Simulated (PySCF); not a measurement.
# N2: NMR shifts at several levels of theory

How much do the NMR shifts of N2 (`N#N`) depend on the level of theory, and what does each level cost?

Computed with PySCF 2.14.0, with density-fitted response routines of our own, on a single molecule in the gas phase. Atoms count from 0, in the outputs and in this text.

**Experimental background.**

G. L. Stoychev, PhD thesis, Univ. Bonn 2021 (Stoychev, Auer, Izsak, Neese, JCTC 2018, 14, 619) reports, for the gas: 15N shielding of N0, N1 -61.6 ppm.

The results are compared with them further down.

### Step 1. The starting structure

2 atoms, charge 0, multiplicity 1; geometry from: MMFF94s.

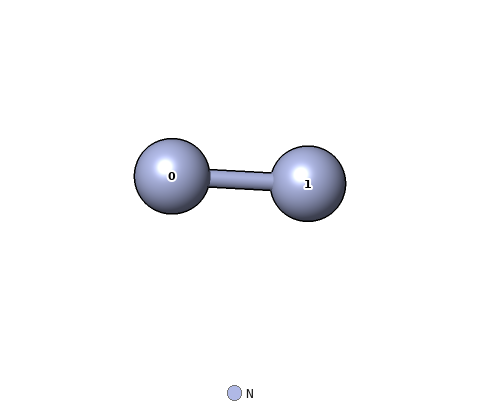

As it starts; nitrogen light blue, atoms numbered.

### Step 2. Relaxing the molecule at PBE0-D3(BJ)/def2-SVP

The job: settings as JSON, then the geometry in Å.

```
{"job": {"xc": "PBE0", "basis": "def2-SVP", "d3": "d3bj", "grid": 1, "kind": "geom"}, "charge": 0, "multiplicity": 1}
N      0.730000     0.000000     0.000000
N     -0.730000     0.000000     0.000000
```

Output:

```text
step   0  E = -109.13128771  max force = 0.351516
step   1  E = -109.26003970  max force = 0.298801
step   2  E = -109.25657665  max force = 0.594566
step   3  E = -109.31421493  max force = 0.062017
step   4  E = -109.31530068  max force = 0.023285
step   5  E = -109.31546642  max force = 0.001832
step   6  E = -109.31546732  max force = 0.000053
optimisation converged
```

It took 1.7 s on 1 thread, shared host.

Relaxation path: (the energy doesn't fall at every step)

```csv
step,energy from step 0 (eV),largest force component (eV/Å)
0,0.0000,18.0757
1,-3.5035,15.3650
2,-3.4093,30.5738
3,-4.9777,3.1890
4,-5.0072,1.1974
5,-5.0118,0.0942
6,-5.0118,0.0027
```

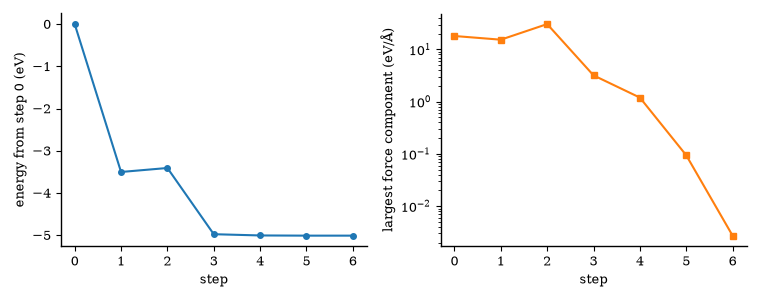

Energy and largest force along the relaxation.

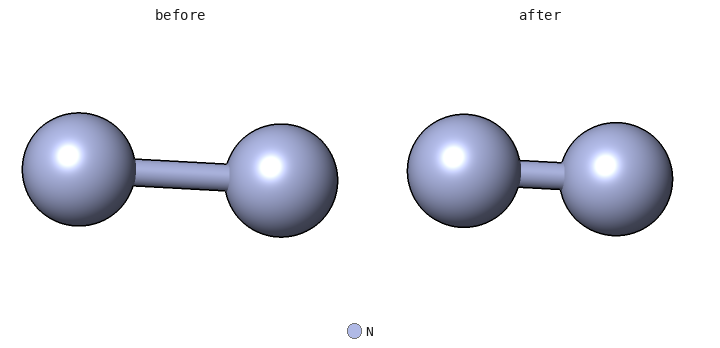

Before and after, at one scale.

The bond:

```csv
bond,before (Å),after (Å),change (Å)
N0–N1,1.460,1.098,-0.362
```

The next job starts from the end point, and lists it.

```csv
at the end point,value
point group (found at 0.08 Å tolerance),D∞h
"rotational constants (GHz, main isotopes)","59.896, 59.896"
dipole moment (D),0.00
```

### Step 3. Nuclear shieldings: HF/pcSseg-2

The job: settings as JSON, then the geometry in Å.

```
{"job": {"kind": "nmr", "xc": "HF", "basis": "pcSseg-2", "pop": false}, "charge": 0, "multiplicity": 1}
N      0.548888     0.000000     0.000000
N     -0.548888    -0.000000    -0.000000
```

Method: GIAO HF/pcSseg-2 NMR shielding, non-relativistic, gas phase.

Output:

```text
final grid: 21984 points
cycle   1  E = -108.9613451386  dE =  4.649e-02  |g| = 2.939e-01  |ddm| = 1.311e+00
cycle   2  E = -108.9804890632  dE = -1.914e-02  |g| = 8.974e-02  |ddm| = 2.162e-01
cycle   3  E = -108.9819433065  dE = -1.454e-03  |g| = 1.577e-02  |ddm| = 1.033e-01
cycle   4  E = -108.9820349805  dE = -9.167e-05  |g| = 1.985e-03  |ddm| = 2.581e-02
cycle   5  E = -108.9820359881  dE = -1.008e-06  |g| = 1.729e-04  |ddm| = 2.524e-03
cycle   6  E = -108.9820360034  dE = -1.536e-08  |g| = 4.152e-05  |ddm| = 3.098e-04
cycle   7  E = -108.9820360043  dE = -9.077e-10  |g| = 4.419e-06  |ddm| = 8.981e-05
converged SCF energy = -108.9820360043

GIAO shielding tensors (ppm)
atom      isotropic    diamagn.    paramagn.     s11        s22        s33       span
  0 N     -111.658     326.292    -437.949   -336.847   -336.847    338.720    675.567
  1 N     -111.658     326.292    -437.949   -336.847   -336.847    338.720    675.567
```

Wall time 0.3 s (1 thread, shared host).

The references, computed at this level on geometries of the same kind, shield at (ppm): 15N NH3 260.7. Their shielding less the atom's gives the shift. The references are single molecules in the gas phase, so shifts against H2O, NH3, PH3, H3PO4 or CFCl3 are not on the usual liquid scales and can be off by tens of ppm. Atoms listed in one row are averaged.

```csv
atoms,environment,σ (ppm),δ (ppm),measured
"N0, N1",nitrogen bonded to N,-111.7,372.4,-61.6 (σ)
```

Measured data from: gas; G. L. Stoychev, PhD thesis, Univ. Bonn 2021 (Stoychev, Auer, Izsak, Neese, JCTC 2018, 14, 619). (σ) marks an absolute shielding.

### Step 4. Nuclear shieldings: LDA/pcSseg-2

The job: settings as JSON, then the geometry in Å.

```
{"job": {"kind": "nmr", "xc": "LDA", "basis": "pcSseg-2", "pop": false}, "charge": 0, "multiplicity": 1}
N      0.548888     0.000000     0.000000
N     -0.548888    -0.000000    -0.000000
```

Method: GIAO LDA/pcSseg-2 NMR shielding, non-relativistic, gas phase.

Output:

```text
coarse grid: 2128 points
cycle   1  E = -108.6836796268  dE =  1.516e-01  |g| = 9.951e-02  |ddm| = 1.430e+00
cycle   2  E = -108.6851692545  dE = -1.490e-03  |g| = 1.312e-02  |ddm| = 1.496e-01
cycle   3  E = -108.6852030485  dE = -3.379e-05  |g| = 3.653e-03  |ddm| = 2.549e-02
cycle   4  E = -108.6852054236  dE = -2.375e-06  |g| = 4.903e-04  |ddm| = 2.816e-03
final grid: 21984 points
cycle   5  E = -108.6891500106  dE = -1.752e-06  |g| = 5.599e-04  |ddm| = 5.451e-03
cycle   6  E = -108.6891500206  dE = -9.987e-09  |g| = 4.798e-04  |ddm| = 1.022e-03
cycle   7  E = -108.6891500687  dE = -4.818e-08  |g| = 1.559e-05  |ddm| = 5.040e-04
cycle   8  E = -108.6891500688  dE = -5.812e-11  |g| = 9.591e-07  |ddm| = 1.469e-05
converged SCF energy = -108.6891500688

GIAO shielding tensors (ppm)
atom      isotropic    diamagn.    paramagn.     s11        s22        s33       span
  0 N      -92.704     323.723    -416.427   -308.816   -308.816    339.520    648.336
  1 N      -92.704     323.723    -416.427   -308.816   -308.816    339.520    648.336
```

It took 0.8 s on 1 thread, shared host.

Key values: δ N0 359.4 ppm (means over like atoms).

### Step 5. NMR shieldings: PBE/pcSseg-2

The job: settings as JSON, then the geometry in Å.

```
{"job": {"kind": "nmr", "xc": "PBE", "basis": "pcSseg-2", "pop": false}, "charge": 0, "multiplicity": 1}
N      0.548888     0.000000     0.000000
N     -0.548888    -0.000000    -0.000000
```

Method: GIAO PBE/pcSseg-2 NMR shielding, non-relativistic, gas phase.

Output:

```text
coarse grid: 2128 points
cycle   1  E = -109.4445818446  dE =  1.558e-01  |g| = 8.962e-02  |ddm| = 1.153e+00
cycle   2  E = -109.4457844973  dE = -1.203e-03  |g| = 1.423e-02  |ddm| = 1.353e-01
cycle   3  E = -109.4458162756  dE = -3.178e-05  |g| = 6.127e-03  |ddm| = 2.565e-02
cycle   4  E = -109.4458244707  dE = -8.195e-06  |g| = 6.447e-04  |ddm| = 7.290e-03
final grid: 21984 points
cycle   5  E = -109.4519595412  dE = -1.466e-05  |g| = 3.403e-03  |ddm| = 1.071e-02
cycle   6  E = -109.4519600555  dE = -5.143e-07  |g| = 3.026e-03  |ddm| = 6.755e-03
cycle   7  E = -109.4519620677  dE = -2.012e-06  |g| = 6.008e-05  |ddm| = 3.122e-03
cycle   8  E = -109.4519620682  dE = -5.446e-10  |g| = 5.356e-06  |ddm| = 4.619e-05
converged SCF energy = -109.4519620682

GIAO shielding tensors (ppm)
atom      isotropic    diamagn.    paramagn.     s11        s22        s33       span
  0 N      -86.449     324.241    -410.690   -299.613   -299.613    339.881    639.494
  1 N      -86.449     324.241    -410.690   -299.613   -299.613    339.881    639.494
```

It took 1 s on 1 thread, shared host.

This run: δ N0 347.5 ppm (means over like atoms).

### Step 6. Nuclear shieldings: BLYP/pcSseg-2

The job: settings as JSON, then the geometry in Å.

```
{"job": {"kind": "nmr", "xc": "BLYP", "basis": "pcSseg-2", "pop": false}, "charge": 0, "multiplicity": 1}
N      0.548888     0.000000     0.000000
N     -0.548888    -0.000000    -0.000000
```

Level: GIAO BLYP/pcSseg-2 NMR shielding, non-relativistic, gas phase.

Output:

```text
coarse grid: 2128 points
cycle   1  E = -109.5517423688  dE =  1.531e-01  |g| = 8.205e-02  |ddm| = 1.147e+00
cycle   2  E = -109.5528240883  dE = -1.082e-03  |g| = 1.752e-02  |ddm| = 1.425e-01
cycle   3  E = -109.5528711051  dE = -4.702e-05  |g| = 8.513e-03  |ddm| = 3.275e-02
cycle   4  E = -109.5528871308  dE = -1.603e-05  |g| = 9.569e-04  |ddm| = 1.015e-02
cycle   5  E = -109.5528872993  dE = -1.686e-07  |g| = 7.601e-05  |ddm| = 7.282e-04
final grid: 21984 points
cycle   6  E = -109.5618010986  dE = -7.790e-06  |g| = 2.160e-03  |ddm| = 6.085e-03
cycle   7  E = -109.5618012072  dE = -1.086e-07  |g| = 1.976e-03  |ddm| = 4.277e-03
cycle   8  E = -109.5618020628  dE = -8.556e-07  |g| = 4.058e-05  |ddm| = 2.078e-03
cycle   9  E = -109.5618020632  dE = -3.335e-10  |g| = 7.688e-06  |ddm| = 3.247e-05
converged SCF energy = -109.5618020632

GIAO shielding tensors (ppm)
atom      isotropic    diamagn.    paramagn.     s11        s22        s33       span
  0 N      -88.070     323.347    -411.417   -302.071   -302.071    339.934    642.005
  1 N      -88.070     323.347    -411.417   -302.071   -302.071    339.934    642.005
```

Wall time 0.7 s (1 thread, shared host).

This run: δ N0 345.6 ppm (means over like atoms).

### Step 7. Shielding tensors: BP86/pcSseg-2

The job: settings as JSON, then the geometry in Å.

```
{"job": {"kind": "nmr", "xc": "BP86", "basis": "pcSseg-2", "pop": false}, "charge": 0, "multiplicity": 1}
N      0.548888     0.000000     0.000000
N     -0.548888    -0.000000    -0.000000
```

With the program's defaults for keys left out, this is: GIAO BP86/pcSseg-2 NMR shielding, non-relativistic, gas phase.

Output:

```text
coarse grid: 2128 points
cycle   1  E = -109.5666274330  dE =  1.558e-01  |g| = 8.750e-02  |ddm| = 1.166e+00
cycle   2  E = -109.5677835570  dE = -1.156e-03  |g| = 1.620e-02  |ddm| = 1.335e-01
cycle   3  E = -109.5678248369  dE = -4.128e-05  |g| = 7.440e-03  |ddm| = 3.036e-02
cycle   4  E = -109.5678365841  dE = -1.175e-05  |g| = 7.222e-04  |ddm| = 8.887e-03
cycle   5  E = -109.5678366776  dE = -9.346e-08  |g| = 6.335e-05  |ddm| = 4.994e-04
final grid: 21984 points
cycle   6  E = -109.5740809821  dE = -7.372e-06  |g| = 1.182e-03  |ddm| = 1.845e-02
cycle   7  E = -109.5740810490  dE = -6.686e-08  |g| = 1.028e-03  |ddm| = 2.132e-03
cycle   8  E = -109.5740812682  dE = -2.193e-07  |g| = 1.582e-05  |ddm| = 1.024e-03
cycle   9  E = -109.5740812683  dE = -3.578e-11  |g| = 3.760e-06  |ddm| = 2.053e-05
converged SCF energy = -109.5740812683

GIAO shielding tensors (ppm)
atom      isotropic    diamagn.    paramagn.     s11        s22        s33       span
  0 N      -85.428     323.797    -409.225   -298.091   -298.091    339.900    637.991
  1 N      -85.428     323.797    -409.225   -298.091   -298.091    339.900    637.991
```

Wall time 0.7 s (1 thread, shared host).

In short: δ N0 344.7 ppm (means over like atoms).

### Step 8. Shielding tensors: OPBE/pcSseg-2

The job: settings as JSON, then the geometry in Å.

```
{"job": {"kind": "nmr", "xc": "OPBE", "basis": "pcSseg-2", "pop": false}, "charge": 0, "multiplicity": 1}
N      0.548888     0.000000     0.000000
N     -0.548888    -0.000000    -0.000000
```

Method: GIAO OPBE/pcSseg-2 NMR shielding, non-relativistic, gas phase.

Output:

```text
coarse grid: 2128 points
cycle   1  E = -109.5168408608  dE =  1.564e-01  |g| = 1.042e-01  |ddm| = 1.121e+00
cycle   2  E = -109.5182362676  dE = -1.395e-03  |g| = 1.861e-02  |ddm| = 1.146e-01
cycle   3  E = -109.5182837589  dE = -4.749e-05  |g| = 8.213e-03  |ddm| = 2.272e-02
cycle   4  E = -109.5182989522  dE = -1.519e-05  |g| = 3.120e-04  |ddm| = 8.089e-03
cycle   5  E = -109.5182989691  dE = -1.693e-08  |g| = 7.736e-05  |ddm| = 2.168e-04
final grid: 21984 points
cycle   6  E = -109.5168787524  dE = -5.723e-05  |g| = 2.596e-03  |ddm| = 5.040e-02
cycle   7  E = -109.5168793010  dE = -5.486e-07  |g| = 2.131e-03  |ddm| = 4.050e-03
cycle   8  E = -109.5168802914  dE = -9.905e-07  |g| = 4.198e-05  |ddm| = 1.808e-03
cycle   9  E = -109.5168802917  dE = -2.339e-10  |g| = 1.410e-05  |ddm| = 5.919e-05
converged SCF energy = -109.5168802917

GIAO shielding tensors (ppm)
atom      isotropic    diamagn.    paramagn.     s11        s22        s33       span
  0 N      -77.551     326.758    -404.309   -286.323   -286.323    339.993    626.316
  1 N      -77.551     326.758    -404.309   -286.323   -286.323    339.993    626.316
```

Wall time 0.7 s (1 thread, shared host).

In short: δ N0 340.4 ppm (means over like atoms).

[end of part 1 of 2]
